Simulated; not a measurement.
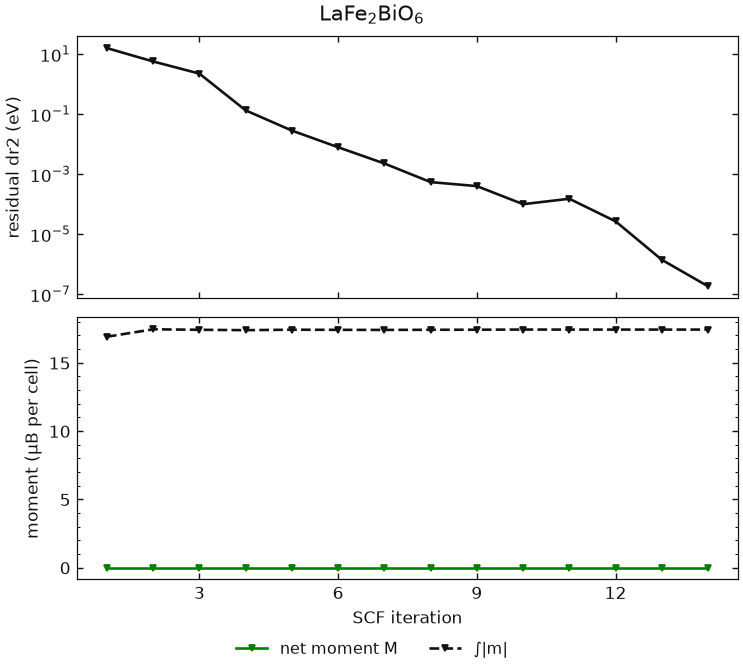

The plot shows the SCF iterations of a calculation: density residual dr2, magnetic moments. dr2 is the charge part; the magnetisation has a residual of its own.

Program: an electronic-structure code.

```
crystal:
  lattice:
    - [2.803414012, 4.8556555035, 1.8e-09]
    - [5.6068280241, 0.0, 0.0]
    - [2.803414012, 1.6185518378, -8.8809335168]
  atoms:
    - { symbol: Bi, position: [0.1234517998, 0.1249793872, 0.6241399443] }
    - { symbol: Bi, position: [0.6227705425, 0.6213593819, 0.1267394159] }
    - { symbol: La, position: [0.363471559, 0.3773698333, 0.8746605529] }
    - { symbol: La, position: [0.8788083658, 0.8761288968, 0.3732200062] }
    - { symbol: Fe, position: [0.0048851627, -0.0050417652, 0.0020734638], spin: -4.38 }
    - { symbol: Fe, position: [0.5008432494, 0.5035966833, 0.5032217131], spin: -4.38 }
    - { symbol: Fe, position: [0.2433922081, 0.2595362878, 0.2499938837], spin: 4.38 }
    - { symbol: Fe, position: [0.7521892406, 0.7465327766, 0.7492369737], spin: 4.38 }
    - { symbol: O, position: [0.8725075604, 0.4563562, 0.376145613], spin: 0.22 }
    - { symbol: O, position: [0.3823596107, 0.9466581392, 0.8697711307], spin: 0.22 }
    - { symbol: O, position: [0.454813483, 0.2982665978, 0.3739268367], spin: 0.22 }
    - { symbol: O, position: [0.9585246647, 0.7895954739, 0.8737189818], spin: -0.22 }
    - { symbol: O, position: [0.3025162947, 0.8719824584, 0.3749981521], spin: -0.22 }
    - { symbol: O, position: [0.787592269, 0.3860645145, 0.873538451], spin: 0.22 }
    - { symbol: O, position: [0.6269522423, 0.049587129, 0.1238026446], spin: -0.22 }
    - { symbol: O, position: [0.1273994112, 0.5437377843, 0.6252222721], spin: 0.22 }
    - { symbol: O, position: [0.0491742646, 0.2000189023, 0.1255286914], spin: 0.22 }
    - { symbol: O, position: [0.5529028939, 0.7002955776, 0.6222426512], spin: 0.22 }
    - { symbol: O, position: [0.1939028067, 0.6239335456, 0.1251187741], spin: 0.22 }
    - { symbol: O, position: [0.7020938672, 0.126968726, 0.6260430369], spin: 0.22 }
basis:
  ecutwfc: 420
kpoints:
  mp_grid: { grid: [6, 6, 4] }
hamiltonian:
  xc: pbesol
  hubbard: { sites: [{ species: Fe, l: d, u_eff: 5.3 }] }
scf:
  occupations: { method: gaussian, width: 0.02 }
  lower_state_search: "off"
output:
  forces: true
  stress: true
  eigenvalues: true
  populations: true
  write_density: true
  write_potential: true
  elf: true
  volumetric_format: npy
magnetization:
  spin_polarized: true
relax:
  adjacent_minimum: "off"
  f_tol: 0.03
  max_steps: 45
  cell: { stress_tol: 0.2 }
```

Launched with:
```bash
dft run input.yaml --threads 8 --pin off --max-ram 14336MiB --backend cpu --events-out ev --progress --plain --runs-dir out
```

> Was self-consistency reached?

It did not finish: the time limit cut it off after 14 iterations. The residual is still falling at the last step (down to 1.8 × 10⁻⁷). The program keeps the magnetisation out of the quasi-Newton mixer until iteration 8 and then restarts the mixer with it. From the first spectrum the program read the system as an insulator and chose the Resta preconditioner.

> How do the moments develop?

The net moment stays at 0.00 μB per cell, though in an unconverged run this needn't be final.

A run of the PBEsol+U cell relaxation behind this (20 atoms in its input) was stopped at its time limit after 2.3 min of wall time on 8 threads of Arm Neoverse V2, with a peak memory of 4.4 GiB. The host was shared, and the program was a development build.
